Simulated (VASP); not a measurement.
# RbCl and RbBr side by side

RbCl and RbBr in one structure type (Fm3̄m), both from an LDA calculation with spin–orbit coupling by VASP. They differ in one element alone, Cl and Br, which stand in one column of the periodic table. Each panel has its zero at its own valence-band top.

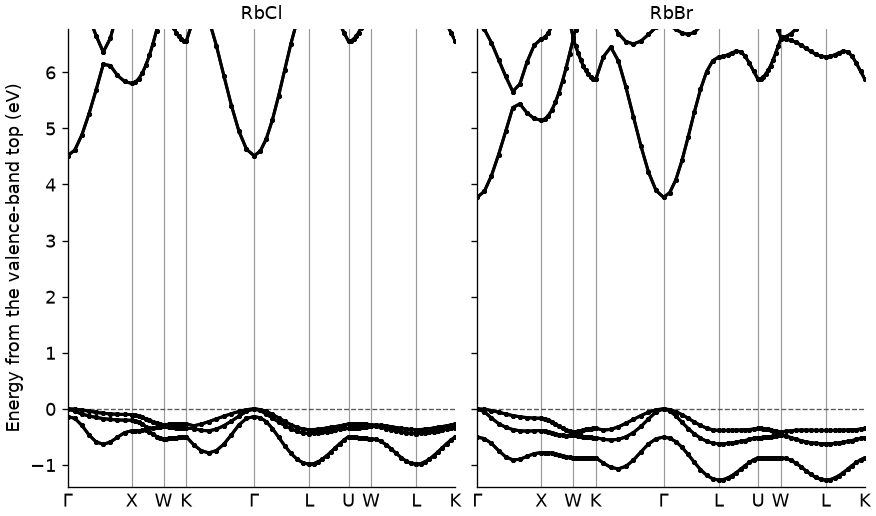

| compound | a (Å) | gap on the path (eV) | kind | valence top | conduction bottom |
| --- | --- | --- | --- | --- | --- |
| RbCl | 6.58 | 4.51 | direct | Γ | Γ |
| RbBr | 6.88 | 3.77 | direct | Γ | Γ |

From RbCl to RbBr the gap falls, from 4.51 to 3.77 eV. Both gaps are direct on this path. Spin–orbit coupling is included.

Wall times of the underlying runs (VASP, SCF and bands, LDA, spin-orbit, 2 atoms, k-mesh 6×6×6, cutoff 350 eV), all on 4 MPI ranks of Intel Xeon 6975P-C (Granite Rapids), shared host:

| formula | wall time |
| --- | --- |
| RbCl | 27 s |
| RbBr | 43 s |
